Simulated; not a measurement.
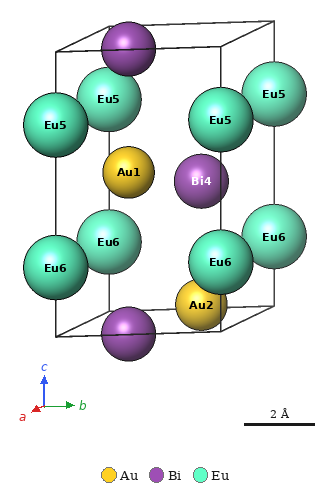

Fig. 1: The structure as given in the input (spheres-only view of the cell of the calculation, seen slightly off an axis; atoms are numbered from 1 in the order of the input). An atom can appear more than once, as a periodic image.

**Single-point calculation of EuBiAu**

System: EuBiAu (P6₃mc, 6 atoms in the cell).
Method: DFT PBEsol, scalar-relativistic, plane waves, PAW, spin-polarised.

The structure derives from a Materials Project entry. Figures and captions count atoms from 1; the log counts them from 0 in places.

The program's output:
```
Eu: projections on atomic orbitals take those of the free atom [Kr 4d10] 4f7 5s2 5p6 5d0 6s2, of charge +0.00 (hamiltonian.pseudopotentials.projection_atoms); the dataset's partial waves leave at most 1.0e-3 of an orbital's norm unspanned inside its sphere
Engine: dft, x86_64-unknown-linux-gnu
Pseudopotentials: kind: paw
Pseudopotential: Au, paw, valence charge 19, recommended cutoff 420 eV (normal), Au.paw
Pseudopotential: Bi, paw, valence charge 15, recommended cutoff 420 eV (normal), Bi.paw
Pseudopotential: Eu, paw, valence charge 17, recommended cutoff 420 eV (normal), Eu.paw
Functional definition: PBEsol
  exchange = pbesol_x
  correlation = pbesol_c
Crystal: 6 atoms, lattice volume = 170.521 Å³
Basis set: ecut = 420 eV, 3309 PW (Γ), exchange–correlation on 72×72×120 points (8 copies of the dense FFT grid, shifted against one another)
Bands: 70, of which v1, the nominal top of the filled ones, is band 51 counted from 1 (50 counted from 0)
Symmetry: 12 space group operations
Space group: P63mc (ITA 186), of the structure as read, at distance tolerance 5.5e-5 Å
Magnetic group: BNS 186.203 (UNI 1433), of the structure as read, at distance tolerance 5.5e-5 Å
k-points: 14 of 72
Non-local potential: Au, projectors of the file, l = 0: 3, l = 1: 2, l = 2: 2, l = 3: 1
Non-local potential: Bi, projectors of the file, l = 0: 2, l = 1: 2, l = 2: 2, l = 3: 2
Non-local potential: Eu, projectors of the file, l = 0: 3, l = 1: 2, l = 2: 2, l = 3: 3
PAW form: soft (Blöchl's): semilocal exchange-correlation on the pseudo side does not see the compensation charge
PAW frozen core: Au, regenerated for the run's functional, and the local potential with it (the file was generated under x = pbe(κ = 0.804, μ = 0.2195149727645171), c = pbe(β = 0.06672455060314922))
PAW frozen core: Bi, regenerated for the run's functional, and the local potential with it (the file was generated under x = pbe(κ = 0.804, μ = 0.2195149727645171), c = pbe(β = 0.06672455060314922))
PAW frozen core: Eu, regenerated for the run's functional, and the local potential with it (the file was generated under x = pbe(κ = 0.804, μ = 0.2195149727645171), c = pbe(β = 0.06672455060314922))
PAW one-centre angular grid: Au, 590 points (default); XC on 64 Gauss nodes
PAW one-centre angular grid: Bi, 590 points (default); XC on 64 Gauss nodes
PAW one-centre angular grid: Eu, 590 points (default); XC on 64 Gauss nodes
Initial density: superposition of atomic densities (chi_scale 0.1, normalization cell)
Starting moments: Σ|m| = 14 μB on 2 of 6 sites
Initial wavefunctions: pseudopotential atomic-orbital guess
Functional: x = pbesol(κ = 0.804, μ = 0.12345679012345678), c = pbesol(β = 0.046)
SCF iter   1: F=—  HF=-67829.587054 eV  |F-HF|=—  |Δ(HF+E_count)|=         —  Δρ=2.26e-1 (↑2.26e-1 ↓1.63e-1)  dr2=1.70e1  dr2_m=5.76e1  M=14.192 μB ∫|m|=14.929 μB  β_m=1.00  ethr=3.10e-3  ⟨swp⟩=6.1  Hψ=6461  notcnv=0  defer=1
preconditioner: auto → Kerker (q_TF=auto, 2.504 Å⁻¹)  [metal: Δε(μ)=0.092 eV  Ē_g=12.468 eV  σ=0.100 eV  W_gap=0.46  n_scr=36 (ndim 8)  ℏωp=25.7 eV  f_vac=0.000  D(μ)=1.59/eV (n_scr^D=2)]
spin=Collinear: Kerker preconditioning applied to the charge; magnetization (m = ρ↑ − ρ↓) channel mixes plain (no charge-response kernel on spin).
SCF iter   2: F=—  HF=-67816.083215 eV  |F-HF|=—  |Δ(HF+E_count)|=    1.35e1  Δρ=4.15e-2 (↑4.15e-2 ↓2.39e-2)  dr2=2.73e0  dr2_m=1.32e0  M=13.999 μB ∫|m|=14.472 μB  β_m=1.00  ethr=3.10e-3  ⟨swp⟩=3.5  Hψ=4845  notcnv=0  defer=180
preconditioner: auto → Resta (q_TF=auto, 2.504 Å⁻¹)  ε∞=4.9  [insulator: Δε(μ)=0.201 eV  Ē_g=13.064 eV  σ=0.100 eV  W_gap=0.65  n_scr=36 (ndim 8)  ℏωp=25.7 eV  f_vac=0.000  D(μ)=0.64/eV (n_scr^D=2)  ε∞_Penn≈4.9]
spin=Collinear: Resta preconditioning applied to the charge; magnetization (m = ρ↑ − ρ↓) channel mixes plain (no charge-response kernel on spin).
SCF iter   3: F=—  HF=-67819.139456 eV  |F-HF|=—  |Δ(HF+E_count)|=    3.06e0  Δρ=7.22e-3 (↑7.22e-3 ↓5.50e-3)  dr2=2.22e-1  dr2_m=1.06e-2  M=13.972 μB ∫|m|=14.238 μB  β_m=1.00  ethr=2.68e-3  ⟨swp⟩=3.3  Hψ=4202  notcnv=0  defer=182
SCF iter   4: F=—  HF=-67825.853679 eV  |F-HF|=—  |Δ(HF+E_count)|=    6.71e0  Δρ=5.14e-3 (↑3.92e-3 ↓5.14e-3)  dr2=1.23e-1  dr2_m=4.91e-3  M=13.972 μB ∫|m|=14.207 μB  β_m=1.00  ethr=2.18e-4  ⟨swp⟩=3.0  Hψ=3937  notcnv=0  defer=174
SCF iter   5: F=—  HF=-67829.124694 eV  |F-HF|=—  |Δ(HF+E_count)|=    3.27e0  Δρ=3.80e-3 (↑3.80e-3 ↓3.19e-3)  dr2=1.72e-2  dr2_m=1.44e-2  M=13.965 μB ∫|m|=14.138 μB  β_m=0.30  ethr=1.21e-4  ⟨swp⟩=3.1  Hψ=3795  notcnv=0  defer=180
Mixer restart at iter 5: flushing history
spin-set hold released at iteration 5 (site moments contracting): the magnetisation degrees of freedom join the quasi-Newton model from the next iteration; the mixer history was flushed
SCF iter   6: F=—  HF=-67830.279670 eV  |F-HF|=—  |Δ(HF+E_count)|=    1.15e0  Δρ=3.43e-3 (↑1.96e-3 ↓3.43e-3)  dr2=3.83e-2  dr2_m=3.75e-3  M=13.970 μB ∫|m|=14.164 μB  β_m=0.65  ethr=1.69e-5  ⟨swp⟩=2.2  Hψ=3360  notcnv=0  defer=182
SCF iter   7: F=—  HF=-67832.260080 eV  |F-HF|=—  |Δ(HF+E_count)|=    1.98e0  Δρ=1.21e-1 (↑1.21e-1 ↓6.40e-3)  dr2=2.47e1  dr2_m=5.77e0  M=12.176 μB ∫|m|=12.287 μB  β_m=0.36  ethr=1.69e-5  ⟨swp⟩=4.9  Hψ=6715  notcnv=0  defer=205  recentre
SCF iter   8: F=—  HF=-67831.414101 eV  |F-HF|=—  |Δ(HF+E_count)|=   8.46e-1  Δρ=2.22e-3 (↑2.22e-3 ↓1.92e-3)  dr2=2.40e-2  dr2_m=1.17e-3  M=13.970 μB ∫|m|=14.155 μB  β_m=0.48  ethr=1.69e-5  ⟨swp⟩=4.9  Hψ=5649  notcnv=0  defer=191
SCF iter   9: F=—  HF=-67831.414980 eV  |F-HF|=—  |Δ(HF+E_count)|=   8.78e-4  Δρ=2.23e-3 (↑2.23e-3 ↓7.43e-4)  dr2=3.99e-3  dr2_m=3.34e-3  M=13.964 μB ∫|m|=14.121 μB  β_m=0.74  ethr=1.69e-5  ⟨swp⟩=2.7  Hψ=3017  notcnv=0  defer=190
SCF iter  10: F=—  HF=-67831.415921 eV  |F-HF|=—  |Δ(HF+E_count)|=   9.41e-4  Δρ=2.15e-3 (↑2.15e-3 ↓2.62e-4)  dr2=6.41e-3  dr2_m=2.17e-3  M=13.964 μB ∫|m|=14.126 μB  β_m=0.87  ethr=3.92e-6  ⟨swp⟩=1.7  Hψ=1876  notcnv=0  defer=186
SCF iter  11: F=—  HF=-67831.415954 eV  |F-HF|=—  |Δ(HF+E_count)|=   3.28e-5  Δρ=1.88e-3 (↑1.88e-3 ↓1.45e-4)  dr2=6.00e-3  dr2_m=1.42e-3  M=13.965 μB ∫|m|=14.130 μB  β_m=0.94  ethr=3.92e-6  ⟨swp⟩=1.1  Hψ=1795  notcnv=0  defer=186
SCF iter  12: F=—  HF=-67831.415610 eV  |F-HF|=—  |Δ(HF+E_count)|=   3.44e-4  Δρ=1.20e-3 (↑1.20e-3 ↓1.03e-4)  dr2=2.51e-3  dr2_m=5.73e-4  M=13.966 μB ∫|m|=14.134 μB  β_m=0.60  ethr=3.92e-6  ⟨swp⟩=1.0  Hψ=1770  notcnv=0  defer=186
SCF iter  13: F=—  HF=-67831.415460 eV  |F-HF|=—  |Δ(HF+E_count)|=   1.50e-4  Δρ=7.40e-4 (↑7.40e-4 ↓6.49e-5)  dr2=9.50e-4  dr2_m=2.21e-4  M=13.966 μB ∫|m|=14.137 μB  β_m=0.47  ethr=2.46e-6  ⟨swp⟩=1.1  Hψ=1775  notcnv=0  defer=186
SCF iter  14: F=—  HF=-67831.415376 eV  |F-HF|=—  |Δ(HF+E_count)|=   8.46e-5  Δρ=2.61e-4 (↑2.61e-4 ↓2.54e-5)  dr2=1.17e-4  dr2_m=2.79e-5  M=13.967 μB ∫|m|=14.139 μB  β_m=0.55  ethr=9.31e-7  ⟨swp⟩=1.2  Hψ=1787  notcnv=0  defer=186
SCF iter  15: F=—  HF=-67831.415378 eV  |F-HF|=—  |Δ(HF+E_count)|=   1.67e-6  Δρ=5.46e-6 (↑5.46e-6 ↓4.87e-6)  dr2=1.56e-7  dr2_m=1.23e-8  M=13.967 μB ∫|m|=14.140 μB  β_m=0.77  ethr=1.15e-7  ⟨swp⟩=1.9  Hψ=2066  notcnv=0  defer=186
SCF iter  16: F=—  HF=-67831.415241 eV  |F-HF|=—  |Δ(HF+E_count)|=   1.37e-4  Δρ=2.78e-6 (↑2.78e-6 ↓2.09e-6)  dr2=4.12e-8  dr2_m=2.24e-9  M=13.967 μB ∫|m|=14.140 μB  β_m=0.89  ethr=9.80e-11  ⟨swp⟩=14.1  Hψ=11488  notcnv=0
SCF iter  17: F=-67831.415241 eV  HF=-67831.415241 eV  |F-HF|=2.59e-9  |Δ(HF+E_count)|=   1.27e-8  Δρ=7.54e-7 (↑7.54e-7 ↓6.23e-7)  dr2=4.66e-9  dr2_m=1.55e-10  M=13.967 μB ∫|m|=14.140 μB  ethr=4.04e-11  ⟨swp⟩=2.7  Hψ=5495  notcnv=0
SCF 1 converged in 17 iterations: F = -67831.415241 eV  dr2 = 4.66e-9
  greatest PAW one-centre occupation: 1.001 electrons in one spin orbital (limit 2), on the Au atom at site 1 (counted from 0), in its partial waves of l = 0
```

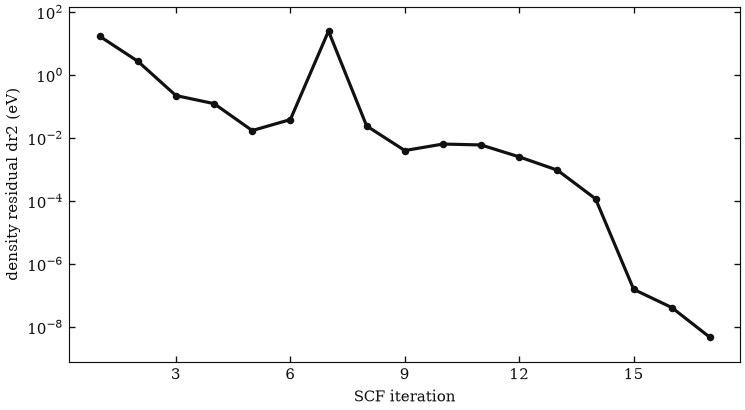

Fig. 2: Convergence of the self-consistent field: density residual dr2 against the SCF iteration. The residual falls unevenly and jumps up by a factor of two or more 2 times on the way down.

```
SCF converged after 17 iterations
Magnetization: 13.9670 μB (57.9835 up, 44.0165 down)
Absolute magnetization: 14.1446 μB (∫|ρ↑−ρ↓|, with the PAW one-centre terms)
Spin contamination: 0.0419 ħ² per cell (⟨S²⟩ above its minimum at these occupations)
Per-site moments (μB) at R_I (Å): [(-0.0013355793726234626, 1.180740341548799), (-0.0013355793726243326, 1.180740341548799), (-0.020066035707745816, 1.180740341548799), (-0.02006603570774625, 1.180740341548799), (6.822009313027535, 1.3507574125575217), (6.822009313027529, 1.3507574125575215)]
Free energy (F): -67831.415241 eV
Harris-Foulkes:  -67831.415241 eV  (|F-HF|=2.59e-9)
Internal energy: -67831.404922 eV  (E = F + TS)
E sigma→0 (E₀):  -67831.410082 eV
Entropy (-TS):   -0.010318 eV (-1.720 meV/atom)
Fermi energy:    12.892832 eV
--- Per-component energies (eV) ---
  E_band       = -814.006237
  E_kinetic    = 2520.032083
  E_local      = -11607.429801  (includes V_loc(G=0)·N_el)
  E_nonlocal   = 2227.000679
  E_hartree    = 4520.352052
  E_xc         = -1104.809779
  E_vxc        = -1241.607117  (∫ρ·V_xc dr)
  E_paw        = -52727.291963  (= ΣΔE_a)
  E_vpaw       = -1752.703006  (= ΣTr[D̂ρ^β])
  E_aug_tail   = 0.001819  (compensation charges beyond the density's cutoff)
  E_ewald      = -11661.232137
  E_core_change = 1.972125  (= ΣΔE_core)
  E_smearing   = -0.010318  (= −TS)
  E_closure    = 0.000000  (closes the sum)
  Σ components = -67831.415241   (vs F -67831.415241, Δ=0.00e0)
--- Forces (eV/Å), atoms counted from 1 ---
  atom   1  Au    -0.00000000     0.00000000     0.08586025
  atom   2  Au     0.00000000    -0.00000000     0.08586025
  atom   3  Bi     0.00000000     0.00000000    -0.04671858
  atom   4  Bi    -0.00000000    -0.00000000    -0.04671858
  atom   5  Eu     0.00000000     0.00000000    -0.03914002
  atom   6  Eu     0.00000000    -0.00000000    -0.03914002
  max |Σ_I F_I| component: 3.29e-6 eV/Å
--- Stress (GPa, compression-positive) ---
       -2.874424       0.000000       0.000000
        0.000000      -2.874424       0.000000
        0.000000       0.000000      -3.517138
  P = ⅓ Tr σ = -3.0887 GPa (-30.887 kbar)
--- Band table (eV; the first three rows and the last of 28) ---
  k-point 0 ↑: bands = ["-93.0758", "-93.0758", "-44.5021", "-44.5021", "-44.5021", "-44.5021", "-44.3801", "-44.3800", "-28.5572", "-28.5523", "-9.8144", "-9.8144", "-9.8106", "-9.8106", "-9.7628", "-9.7628", "-9.7608", "-9.7608", "-9.7444", "-9.7440", "-7.4735", "-7.3147", "-7.3130", "-7.3130", "-7.2963", "-7.2963", "1.1015", "1.6423", "7.4548", "7.4548", "7.6122", "7.6122", "8.1508", "8.1845", "8.3086", "8.3086", "8.5002", "8.5002", "8.8378", "11.0645", "11.7716", "11.7716", "11.8514", "12.2760", "12.2760", "12.2965", "12.5580", "12.5580", "12.5585", "12.5807", "12.6189", "12.6189", "12.6233", "12.6233", "12.6283", "12.6306", "12.8720", "13.1967", "13.4601", "13.6590", "13.6590", "14.0462", "14.0462", "14.7683", "14.7683", "16.2873", "16.2873", "16.9623", "17.0384", "17.0384"]
  k-point 1 ↑: bands = ["-93.0758", "-93.0758", "-44.5021", "-44.5021", "-44.5021", "-44.5021", "-44.3801", "-44.3801", "-28.5548", "-28.5548", "-9.8126", "-9.8126", "-9.8126", "-9.8126", "-9.7617", "-9.7617", "-9.7617", "-9.7617", "-9.7442", "-9.7442", "-7.3953", "-7.3953", "-7.3047", "-7.3047", "-7.3047", "-7.3047", "1.3602", "1.3602", "7.5360", "7.5360", "7.5360", "7.5360", "8.0645", "8.0645", "8.3931", "8.3931", "8.3931", "8.3931", "9.9619", "9.9619", "12.1070", "12.1070", "12.1070", "12.1070", "12.1901", "12.1901", "12.5845", "12.5845", "12.5845", "12.5845", "12.5956", "12.5956", "12.6295", "12.6295", "12.7477", "12.7477", "12.8537", "12.8537", "12.8537", "12.8537", "14.5860", "14.5860", "14.5860", "14.5860", "15.1230", "15.1230", "16.6560", "16.6560", "16.6560", "16.6560"]
  k-point 2 ↑: bands = ["-93.0758", "-93.0758", "-44.5021", "-44.5021", "-44.5021", "-44.5021", "-44.3801", "-44.3800", "-28.5569", "-28.5521", "-9.8149", "-9.8133", "-9.8128", "-9.8102", "-9.7648", "-9.7643", "-9.7602", "-9.7595", "-9.7432", "-9.7430", "-7.4660", "-7.3303", "-7.3168", "-7.3115", "-7.3074", "-7.2975", "1.2595", "1.6783", "7.4515", "7.4765", "7.5573", "7.7042", "8.0724", "8.2081", "8.3142", "8.3355", "8.4897", "8.7833", "8.8588", "10.2028", "10.5013", "11.5891", "11.9314", "12.0415", "12.4852", "12.5253", "12.5579", "12.5732", "12.5774", "12.6125", "12.6168", "12.6204", "12.6231", "12.6257", "12.6375", "12.6433", "12.8364", "12.8754", "13.1559", "13.2893", "13.9344", "14.7587", "14.8197", "15.4530", "15.5211", "15.7196", "16.1471", "16.3803", "16.7162", "17.2233"]
  k-point 13 ↓: bands = ["-93.0783", "-93.0783", "-44.5049", "-44.5049", "-44.5049", "-44.5049", "-44.3846", "-44.3846", "-25.4890", "-25.4890", "-9.8166", "-9.8166", "-9.8156", "-9.8156", "-9.7688", "-9.7688", "-9.7667", "-9.7667", "-9.7467", "-9.7467", "-5.0926", "-5.0926", "-5.0874", "-5.0874", "-5.0713", "-5.0713", "1.8782", "1.8782", "7.4945", "7.4945", "8.0982", "8.0982", "8.1139", "8.1139", "8.2883", "8.2883", "8.6047", "8.6047", "8.7627", "8.7627", "9.9718", "9.9718", "11.6429", "11.6429", "13.7350", "13.7350", "15.6605", "15.6605", "15.9257", "15.9257", "16.4593", "16.4593", "17.0076", "17.0076", "17.1458", "17.1458", "17.2076", "17.2076", "17.2489", "17.2489", "17.2606", "17.2606", "17.3076", "17.3076", "17.3608", "17.3608", "17.5253", "17.5253", "18.2325", "18.2325"]
--- Löwdin populations: 6 sites ---
  site symbol       q [e]    m [muB]
     0     Au     18.5574    -0.0036
     1     Au     18.5574    -0.0036
     2     Bi     15.2785    -0.0540
     3     Bi     15.2785    -0.0540
     4     Eu     16.9962     7.0295
     5     Eu     16.9962     7.0295
  spilling = 0.003294 (of n_electrons = 102.000000)
--- Occupation matrices: 2 shells (Löwdin-built; ε = 2.00e-2, provisional) ---
  Eu4 f_4F: site group C3v (3m)
  Eu4 f_4F up     Tr n = 6.8627  λ = 0.964 0.971 0.971 0.975 0.993 0.993 0.997  [7× z3 0.14 E(0.57)]
  Eu4 f_4F dn     Tr n = 0.0257  λ = 0.002 0.003 0.003 0.003 0.004 0.005 0.005  [7× z3 0.14 E(0.57)]
  Eu5 f_4F: site group C3v (3m)
  Eu5 f_4F up     Tr n = 6.8627  λ = 0.964 0.971 0.971 0.975 0.993 0.993 0.997  [7× z3 0.14 E(0.57)]
  Eu5 f_4F dn     Tr n = 0.0257  λ = 0.002 0.003 0.003 0.003 0.004 0.005 0.005  [7× z3 0.14 E(0.57)]
  Tr n, λ and their labels are of the run-group-symmetrised matrices; stabiliser: 12 of 24 elements of G0×{1,Θ} (closed), max defect 4.1e-15 at τ = 4.2e-3
```

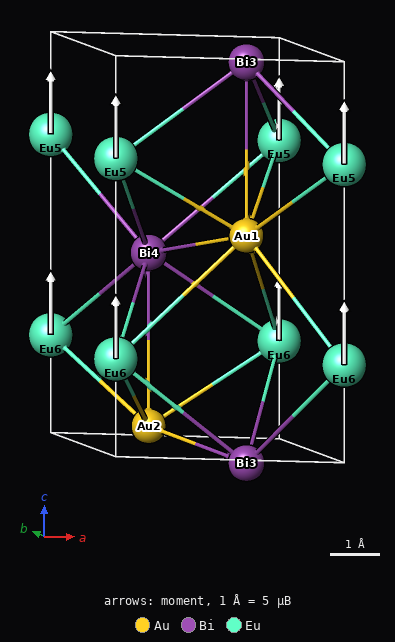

Fig. 3: Magnetic moments of the sites as white arrows (ball-and-stick view of the cell of the calculation, seen slightly off an axis; atoms are numbered from 1 in the order of the input); small moments hardly show. The run is collinear, so the axis drawn is arbitrary. Site moments: Eu5, Eu6 (6.82 μB). They are counted near the atoms and needn't add up to the moment of the cell.

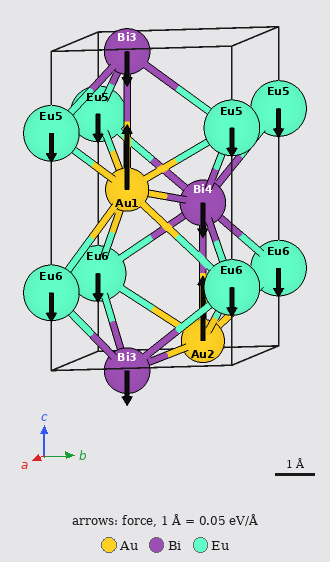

Fig. 4: Forces on the atoms as black arrows (ball-and-stick view of the cell of the calculation, seen slightly off an axis; atoms are numbered from 1 in the order of the input). The largest act on Au1, Au2 (0.09 eV/Å); Bi3, Bi4 (0.05 eV/Å); Eu5, Eu6 (0.04 eV/Å). The geometry is not a stationary point of this energy.

The run was set up as follows.

Input file:
```yaml
crystal:
  lattice:
    - [4.86213876, 0.0, 0.0]
    - [-2.43106938, 4.21073569, 0.0]
    - [0.0, 0.0, 8.32900008]
  atoms:
    - { symbol: Au, position: [0.6666666667, 0.3333333333, 0.54124652] }
    - { symbol: Au, position: [0.3333333333, 0.6666666667, 0.04124652] }
    - { symbol: Bi, position: [0.6666666667, 0.3333333333, 0.97405366] }
    - { symbol: Bi, position: [0.3333333333, 0.6666666667, 0.47405366] }
    - { symbol: Eu, position: [0.0, 0.0, 0.74367315], spin: 7.0 }
    - { symbol: Eu, position: [0.0, 0.0, 0.24367315], spin: 7.0 }
basis:
  ecutwfc: 420
kpoints:
  mp_grid: { grid: [6, 6, 2] }
hamiltonian:
  xc: pbesol
scf:
  occupations: { method: gaussian, width: 0.1 }
  lower_state_search: "off"
output:
  forces: true
  stress: true
  eigenvalues: true
  populations: true
  hubbard: { sites: [{ species: Eu, l: f }] }
magnetization:
  spin_polarized: true
```

Run as:
```bash
dft run input.yaml --threads 8 --pin off --max-ram 14336MiB --backend cpu --events-out ev --progress --plain --runs-dir out
```

Key numbers:

```csv
quantity,value
outcome,converged
space group (tolerance 0.01 Å),P6₃mc (186)
electrons treated,102
free energy,−67831.4152 eV
Fermi energy,12.893 eV
gap on the k-point mesh,none (metallic)
net moment of the cell,13.97 μB
integrated absolute moment,14.14 μB
pressure,−3.09 GPa
largest force (length of the vector),0.086 eV/Å
hardware,"8 threads of Intel Xeon @ 2.90GHz (Ice Lake), 32 GiB of memory available, shared host"
wall time,6 s (CPU time 42 s)
peak memory,1 GiB
```

The electronic state found may not be the lowest one. Spin–orbit coupling is left out, which matters for Au and Bi.
